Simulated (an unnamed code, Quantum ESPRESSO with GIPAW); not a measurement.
# CaC2: from the crystal structure to its NMR spectrum

What would the 13C NMR spectrum of CaC2 look like, and which site gives which line?

Calculated with Quantum ESPRESSO with GIPAW 8.0dev (patched build); DFT, PBE, plane-wave PAW (pslibrary 1.0.0 recipes), scalar-relativistic, GIPAW; a patched development version of the program.

### Step 1. The starting structure

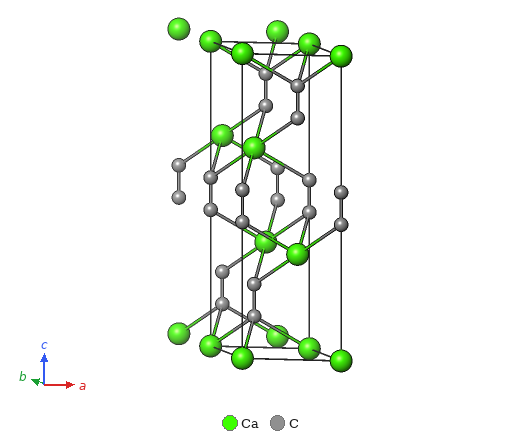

The starting structure, seen slightly off an axis (calcium green, carbon grey). 1×2×1 cells are drawn. This picture shows the conventional cell, with its axes. Bonds to atoms that aren't drawn are left out. Some periodic images of atoms are drawn too.

The cell is a computed entry of the Materials Project; it need not be the form that is stable at ambient conditions.

A relaxation of the atoms beforehand (unnamed code) moved none by more than 0.003 Å.

### Step 2. Ground state

First the ground state. The response equations take the occupied wavefunctions as exact, so conv_thr is set much tighter than for an energy. No empty states are asked for: the response is solved without them. The mesh has a spacing of 0.28 Å⁻¹ at most. The PAW files were made with ld1.x from the pslibrary 1.0.0 recipes, with GIPAW reconstruction switched on.

Input file scf.in:

```
&control
  calculation = 'scf'
  prefix = 'x'
  outdir = './tmp/'
  pseudo_dir = './'
/
&system
  ibrav = 0
  nat = 3
  ntyp = 2
  ecutwfc = 55
  ecutrho = 330
  nbnd = 9
/
&electrons
  conv_thr = 1.0d-10
  mixing_beta = 0.7
  electron_maxstep = 100
/
ATOMIC_SPECIES
  Ca 40.078 Ca.pbe-spn-kjpaw_psl.1.0.0-gipaw.UPF
  C 12.011 C.pbe-n-kjpaw_psl.1.0.0-gipaw.UPF
CELL_PARAMETERS angstrom
  1.94439798 1.12259870 3.95387478
  -1.94439798 1.12259870 3.95387478
  0.00000000 -2.24519740 3.95387478
ATOMIC_POSITIONS crystal
  Ca 0.00000000 -0.00000000 0.00000000
  C 0.44711609 0.44711609 0.44711609
  C 0.55288391 0.55288391 0.55288391
K_POINTS automatic
  7 7 7 0 0 0
```

The run is started by

```sh
mpirun -np 2 pw.x -nk 2 -in scf.in > scf.out
```

The log of the run:

```text
using ibrav=0 with symmetry is DISCOURAGED, use correct ibrav instead

     bravais-lattice index     =            0
     lattice parameter (alat)  =       8.5923  a.u.
     unit-cell volume          =     349.4463 (a.u.)^3
     number of atoms/cell      =            3
     number of atomic types    =            2
     number of electrons       =        18.00
     number of Kohn-Sham states=            9
     kinetic-energy cutoff     =      55.0000  Ry
     charge density cutoff     =     330.0000  Ry
     scf convergence threshold =      1.0E-10
     mixing beta               =       0.7000
     number of iterations used =            8  plain     mixing
     Exchange-correlation= SLA-PW-PBX-PBC
                           (   1   4   3   4   0   0   0)
[...]
Ca               10.00    40.07800     Ca( 1.00)
     C                 4.00    12.01100     C ( 1.00)

     12 Sym. Ops., with inversion, found
[...]
number of k points=    44
[...]
Dense  grid:    35305 G-vectors     FFT dimensions: (  50,  50,  50)

     Smooth grid:    19259 G-vectors     FFT dimensions: (  45,  45,  45)

     Check: negative core charge=   -0.000008

     Initial potential from superposition of free atoms

     starting charge      17.9951, renormalised to      18.0000
     Starting wfcs are   16 randomized atomic wfcs

     Self-consistent Calculation

     iteration #  1     ecut=    55.00 Ry     beta= 0.70
     Davidson diagonalization with overlap
     ethr =  1.00E-02,  avg # of iterations =  2.0

     total energy              =    -170.16020433 Ry
     estimated scf accuracy    <       0.56587895 Ry

     iteration #  2     ecut=    55.00 Ry     beta= 0.70
     Davidson diagonalization with overlap
     ethr =  3.14E-03,  avg # of iterations =  3.3

     total energy              =    -170.35142128 Ry
     estimated scf accuracy    <       0.12168253 Ry

     iteration #  3     ecut=    55.00 Ry     beta= 0.70
     Davidson diagonalization with overlap
     ethr =  6.76E-04,  avg # of iterations =  4.7

     total energy              =    -170.38197467 Ry
     estimated scf accuracy    <       0.00979353 Ry

[...]
total energy              =    -170.39478456 Ry
[...]
iteration # 12     ecut=    55.00 Ry     beta= 0.70
     Davidson diagonalization with overlap
     ethr =  2.58E-11,  avg # of iterations =  8.2

     total energy              =    -170.39478457 Ry
     estimated scf accuracy    <          2.5E-09 Ry

     iteration # 13     ecut=    55.00 Ry     beta= 0.70
     Davidson diagonalization with overlap
     ethr =  1.41E-11,  avg # of iterations =  4.4

     End of self-consistent calculation
     [one-electron energies left out]

!    total energy              =    -170.39478457 Ry
     total all-electron energy =     -1513.193986 Ry
     estimated scf accuracy    <          7.8E-12 Ry

     The total energy is the sum of the following terms:
     one-electron contribution =     -32.69376982 Ry
     hartree contribution      =      22.63620330 Ry
     xc contribution           =     -21.20970061 Ry
     ewald contribution        =     -66.78258773 Ry
     one-center paw contrib.   =     -72.34492972 Ry

     convergence has been achieved in  13 iterations
[...]
JOB DONE.
```

It converged in 13 cycles to an estimated accuracy of 8e-12 Ry, on 44 irreducible k-points.

### Step 3. Magnetic response

The job finds the current that a weak uniform field induces (applied as a long wave, q_gipaw) and the field that this current makes at each nucleus. On atoms with p or d valence electrons much of the paramagnetic part arises close to the nucleus, where the PAW partial waves rebuild the true states. pawproj makes the reconstruction use the PAW data sets' own projectors.

Input file nmr.in:

```
&inputgipaw
  job = 'nmr'
  prefix = 'x'
  tmp_dir = './tmp/'
  restart_mode = 'from_scratch'
  verbosity = 'low'
  q_gipaw = 0.01
  spline_ps = .true.
  conv_threshold = 1.0d-14
  use_nmr_macroscopic_shape = .true.
  pawproj(1) = .true.
  pawproj(2) = .true.
/
```

The run is started by

```sh
mpirun -np 2 gipaw.x -nk 2 -in nmr.in > nmr.out
```

The log of the run:

```text
[banner, memory and clock lines left out]
[a note of our patched build left out]

     Parallelizing q-star over 1 images

     IMPORTANT: XC functional enforced from input :
     Exchange-correlation= PBE
                           (   1   4   3   4   0   0   0)
     Any further DFT definition will be discarded
     Please, verify this is what you really want

     Check: negative core charge=   -0.000008
[...]
projs nearly linearly dependent: l=0  n1,n2= 1, 2  s=  0.99170024
[...]
WARNING: some symmetry operations do not permute x, y and z, so the susceptibility and the shape term are
     wrong: all shieldings move alike (in wurtzite BN nosym gave 13 and 6 ppm more at 3 and 6 points an axis).
     Run pw.x with nosym, and raise the mesh until the susceptibility stays

     alpha_pv=     78.1769 eV

     spline_ps is .false., expect some extrapolation errors

     q-space interpolation up to    66.00 Rydberg

     GIPAW job: nmr
     NMR macroscopic correction: yes
             0.6667          0.0000          0.0000
             0.0000          0.6667          0.0000
             0.0000          0.0000          0.6667
[...]
Computing the magnetic susceptibility     isolve=0    ethr=  0.1000E-13
     Starting from scratch
     k-point #    1 of    22      pool #  1
[...]
End of magnetic susceptibility calculation

     f-sum rule (1st term):
           -18.4146          0.0000          0.0000
             0.0000        -18.4146         -0.0000
             0.0000         -0.0000        -18.4037

     f-sum rule (2nd term):
            -0.3370         -0.0000          0.0000
             0.0000         -0.3370         -0.0000
            -0.0000         -0.0000         -0.3480

     f-sum rule (should be   -18.7518):
           -18.7516          0.0000          0.0000
             0.0000        -18.7516         -0.0000
             0.0000         -0.0000        -18.7516

[... susceptibilities left out ...]
     Contributions to the NMR chemical shifts: -------------------------------

     Macroscopic shape contribution in ppm:                    5.78
             5.5846          0.0000          0.0000
            -0.0000          5.5846          0.0000
             0.0000          0.0000          6.1803

     Core contribution in ppm:

     Atom  1  Ca  pos: (  0.000000  0.000000  0.000000)  core sigma:        1265.05
     Atom  2  C   pos: ( -0.000000 -0.000000  1.166412)  core sigma:         200.51
     Atom  3  C   pos: ( -0.000000  0.000000  1.442333)  core sigma:         200.51

     Bare contribution in ppm:

     Atom  1  Ca  pos: (  0.000000  0.000000  0.000000)  bare sigma:          86.10
[...]
Atom  2  C   pos: ( -0.000000 -0.000000  1.166412)  bare sigma:         -90.90
[...]
Atom  3  C   pos: ( -0.000000  0.000000  1.442333)  bare sigma:         -90.90
[...]
Diamagnetic contribution in ppm:

     Atom  1  Ca  pos: (  0.000000  0.000000  0.000000)  dia sigma:          -4.22
[...]
Atom  2  C   pos: ( -0.000000 -0.000000  1.166412)  dia sigma:           4.39
[...]
Atom  3  C   pos: ( -0.000000  0.000000  1.442333)  dia sigma:           4.39
[...]
Paramagnetic contribution in ppm:

     Atom  1  Ca  pos: (  0.000000  0.000000  0.000000)  para sigma:        -582.53
[...]
Atom  2  C   pos: ( -0.000000 -0.000000  1.166412)  para sigma:        -123.95
[...]
Atom  3  C   pos: ( -0.000000  0.000000  1.442333)  para sigma:        -123.95
[...]
Paramagnetic US occ-occ contribution in ppm:

     Atom  1  Ca  pos: (  0.000000  0.000000  0.000000)  para_oo sigma:          -0.18
[...]
Atom  2  C   pos: ( -0.000000 -0.000000  1.166412)  para_oo sigma:          -0.48
[...]
Atom  3  C   pos: ( -0.000000  0.000000  1.442333)  para_oo sigma:          -0.48
[...]
Paramagnetic US L_R Q_R contribution in ppm:

     Atom  1  Ca  pos: (  0.000000  0.000000  0.000000)  para_lq sigma:         274.52
[...]
Atom  2  C   pos: ( -0.000000 -0.000000  1.166412)  para_lq sigma:         -21.70
[...]
Atom  3  C   pos: ( -0.000000  0.000000  1.442333)  para_lq sigma:         -21.70
[...]
Total NMR chemical shifts in ppm: ---------------------------------------
     (adopting the Simpson convention for anisotropy and asymmetry)-----------

     Atom  1  Ca  pos: (  0.000000  0.000000  0.000000)  Total sigma:        1044.53
          1068.0791         -0.0000          0.0000
            -0.0000       1068.0791         -0.0000
            -0.0000         -0.0000        997.4465

     Ca      1    anisotropy:    -70.63    eta:    0.0000
[...]
Atom  2  C   pos: ( -0.000000 -0.000000  1.166412)  Total sigma:         -26.34
          -142.8279          0.0000         -0.0000
             0.0000       -142.8279         -0.0000
            -0.0000         -0.0000        206.6486

     C       2    anisotropy:    349.48    eta:    0.0000
[...]
Atom  3  C   pos: ( -0.000000  0.000000  1.442333)  Total sigma:         -26.34
[... its tensor is left out ...]
```

The f-sum rule is met to 2.0e-4 of 18.8 (0.001 %). Converged shieldings require that this miss be small, but a small miss does not prove them. gipaw.x warns that with these symmetry operations the susceptibility and the shape term are unreliable; the other terms are not touched.

From the symmetric part of each tensor, with principal values σ11 ≤ σ22 ≤ σ33: σ_iso is their mean, the span is σ33 − σ11 and the skew 3(σ_iso − σ22)/span. (gipaw.x prints an anisotropy in another convention.)

```csv
site,atom no.,atoms in cell,σ_iso (ppm),span (ppm),skew
Ca,1,1,1039,71,-1.00
C,2,2,-32.1,348.9,1.00
```

The printed totals hold a macroscopic shape term of 5.8 ppm, which is taken off the shieldings here and below (some reference lines add a sphere's term back, as they say). It is the term of a spherical sample, from the valence susceptibility, a rough estimate, since the susceptibility converges slowly and lacks part of the PAW terms, above all in hexagonal and trigonal cells. Differences within the crystal don't depend on it, but shieldings of different compounds can't be compared to better than a few ppm without it.

An axis of order three or more runs through Ca and C, so two principal values coincide and the skew is ±1. In this run the largest span is that of C (site symmetry 3m), with principal values -148.4, -148.4 and 200.5 ppm. On C the most shielded direction lies along its short bond to C: a field along the bond can't mix the bonding orbital with those across it, so the paramagnetic term is smallest there.

How the isotropic values are made up (ppm). The core part is that of the free atom's core; bare is the current of the smooth valence states; the last two are what the PAW spheres add to the diamagnetic and the paramagnetic current:

```csv
site,core,bare,"reconstruction, dia","reconstruction, para"
Ca,1265.0,86.1,-4.2,-308.2
C,200.5,-90.9,4.4,-146.1
```

### Step 4. Field gradients

43Ca has a quadrupole moment, which couples to the field gradient and broadens the lines. The gradient is a property of the ground-state density and needs no response; it is taken from a second code that counts the whole PAW charge. C_Q = eQV_zz/h, with Q = -0.0408 barn for 43Ca.

This step: DFT, PBE, plane-wave PAW, default files (PAW set soft_2), scalar-relativistic, field gradients (unnamed code), on the same atoms.

Input file input.yaml:

```yaml
crystal:
  lattice:
    - [1.9443979843, 1.1225986996, 3.9538747767]
    - [-1.9443979843, 1.1225986996, 3.9538747767]
    - [0.0, -2.2451973993, 3.9538747767]
  atoms:
    - { symbol: Ca, position: [0.0, 0.0, 0.0] }
    - { symbol: C, position: [0.4471160938, 0.4471160938, 0.4471160938] }
    - { symbol: C, position: [0.5528839062, 0.5528839062, 0.5528839062] }
kpoints:
  mp_grid: { grid: [7, 7, 7] }
scf:
  occupations: { method: fixed }
hamiltonian:
  xc: pbe
output:
  forces: false
  stress: false
  efg: { quadrupole_moments_barn: { Ca: -0.0408 } }
  write_density: true
  write_potential: true
  elf: true
  volumetric_format: npy
```

The run is started by

```sh
dft run input.yaml --threads 2 --pin off --max-ram 4096MiB --backend cpu --events-out ev --progress --plain --runs-dir out
```

The log of the run:

```text
[... set-up, SCF cycles and energies left out ...]
--- PAW observables at the nuclei: V_zz in 10²¹ V/m², potentials from the cell's mean, atoms counted from 1 ---
  atom   1  Ca V_zz =    +2.356388   η = 0.0000   by run symmetry: allowed   C_q = -2.3247 MHz
  atom   2  C  V_zz =    -6.320895   η = 0.0000   by run symmetry: allowed
  atom   3  C  V_zz =    -6.320895   η = 0.0000   by run symmetry: allowed
--- Band table (eV; the first three rows and the last of 44) ---
  k-point 0: bands = ["-34.9630", "-16.0256", "-15.8914", "-15.8914", "-8.2933", "1.3123", "1.4816", "3.4327", "3.4327", "7.3428", "7.3428", "8.5378", "9.7682"]
  k-point 1: bands = ["-34.9607", "-16.0235", "-15.9221", "-15.8969", "-8.2244", "0.9719", "1.7315", "3.1962", "3.2778", "7.5486", "7.6127", "8.9132", "9.7552"]
  k-point 2: bands = ["-34.9557", "-16.0219", "-15.9866", "-15.9093", "-8.0673", "0.5719", "1.7642", "2.9538", "2.9712", "8.0780", "8.3246", "9.5501", "10.0631"]
  k-point 43: bands = ["-34.9591", "-16.0718", "-15.9205", "-15.8984", "-8.0248", "-0.7047", "2.5815", "2.7607", "4.0453", "9.2592", "9.7962", "9.8840", "10.0754"]

[the lines on potentials at the nuclei are left out]
```

The job ended after 1.2 s (2 threads; peak memory 0.32 GiB; 2.1 s of CPU time).

gipaw.x (job efg) gives them too; on PAW files it lacks the augmentation charge of neighbouring atoms. V_zz in 10²¹ V/m²:

```csv
site,unnamed code,gipaw.x,"η_Q, first","η_Q, second"
Ca,2.356,2.412,0.00,0.00
C,-6.321,-7.267,0.00,0.00
```

Among gradients over 0.05 the ratio is farthest from one on C, by 15 %; the first column is used below.

Among nuclei of half-integer spin the second-order effect is largest for 43Ca on Ca (spin 7/2, C_Q -2.32 MHz): at 9.4 T it moves the centre of gravity of the MAS line by -19 ppm from δ_iso, and by a quarter of that at twice the field, by δ_Q = −(3/40)(C_Q/ν0)²(1 + η²/3)[I(I+1) − 3/4]/[I²(2I−1)²] × 10⁶ ppm with ν0 = 27.0 MHz.

### Step 5. NMR parameters by site

A shielding is counted from the bare nucleus and a shift from a reference compound, with the opposite sign. A fitted line does better than one reference, as its slope takes up part of the functional's error.

To turn shieldings into shifts, lines fitted to measured solids are used. 13C: δ = (172.7 − σ) / 1.041, zero at TMS, fitted to 5 measured values, from C, C3H4O4 and SiC, with a scatter of 1.3 ppm r.m.s., with σ taken with the shape term of a sphere (5.8 ppm here). Kinds of site that fitted badly were split off after the misses were seen, so the scatter is that of the points kept.

Covalently bonded atoms count as neighbours within 1.18 times the sum of their radii. Otherwise a cation's neighbours lie within 1.2 times its shortest bond (1.3 for large cations, each anion's radius taken off where they differ), and an anion's are the cations that count it.

```csv
site,atom no.,atoms in cell,surroundings,bonds (Å),δ_iso (ppm),C_Q (MHz),η_Q
Ca,1,1,CaC6,2.620,-,-2.32,0.00
C,2,2,1 C neighbour,1.255,191.2,-,-
```

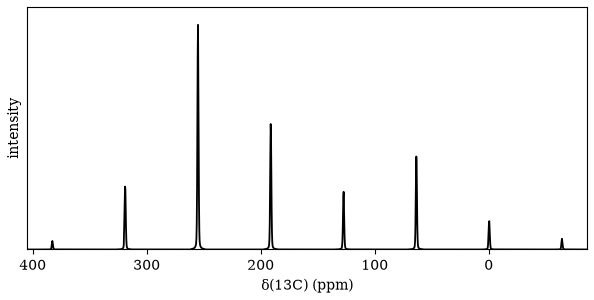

Simulated spectrum: 13C MAS at 8 kHz, 11.7 T (125.3 MHz), lines broadened by 1.1 ppm; rigid lattice, with dipolar and J couplings left out. Lines over 1.5 % of the strongest (ppm: area): 382.8: 0.04, 318.9: 0.29, 255.0: 1.00, 191.2: 0.57, 127.3: 0.26, 63.5: 0.41, -0.4: 0.13, -64.2: 0.05. Spinning sidebands lie 63.9 ppm apart.

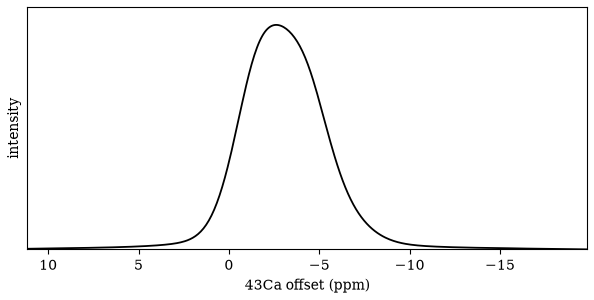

Simulated spectrum: 43Ca fast MAS, 23.5 T (67.4 MHz), central transition to second order, lines broadened by 3 ppm; the axis counts ppm from the isotropic position of Ca, as −Δσ; rigid lattice, with dipolar and J couplings and satellite transitions left out. Most prominent maxima (ppm: height): -2.6: 1.00.

### Step 6. Result

Each row names what was changed: the structure as given shows what the relaxation did; another cutoff tests the basis; another functional shows how far the paramagnetic term hangs on the exchange-correlation form; the other centring of the mesh tests the sampling.

Changes of σ_iso (ppm) against the run above (PBE, cutoffs 55 and 330 Ry, mesh 7×7×7).

```csv
run,f-sum miss,Ca,C
structure as given,2.0e-4,+0.0,-0.3
cutoffs 35 and 330 Ry (coarse on purpose),0.0074,-2.1,-1.6
Wu-Cohen,3.0e-4,-11.1,-1.2
mesh shifted,2.0e-4,-0.0,-0.0
```

The largest move is -11.1 ppm, on Ca, from Wu-Cohen.

### Step 7. Results

- 13C shift: 191.2 ppm
- 43Ca shielding without shape term: 1039 ppm
- 43Ca size of C_Q: 2.32 MHz

In words: 13C has one site (1 C neighbour), with isotropic shift 191.2 ppm. A finer mesh and a higher cutoff were not carried through on these files; the other centring of the mesh moves shieldings by 0.0 ppm at most, a guide to the sampling error. The run with cutoffs 35 and 330 Ry is off by 1.6 ppm on C, and by 2.2 ppm at most. The largest change with the functional is 11.1 ppm in absolute shielding; part of that drops out once each functional has its own reference line. This build of gipaw.x prints that it is not audited and that its numbers are no references by themselves. It also reports spline_ps as false although the input sets it; why was not traced. The sphere term behind these shifts is unreliable in hexagonal and trigonal cells, by up to a few ppm. pw.x warned of eigenvalues not converged in some cycles of 2 ground-state runs, which then met the threshold.

[Banner, clock, file and message-heading lines were taken out of the pw.x and gipaw.x logs.]

[Logs are printed without paths, hosts, clocks, repeated set-up lines and the standing remarks that a program may print on its own settings, such as how far it seeks lower states.]

[Hosts, paths, dates, database ids (printed as entryN), source tags and the programs' standing remarks are cut or masked in the printed files.]

[Where no reference line passes its bar on scatter, no shift is given, so a measured shift of this compound may stand uncompared.]
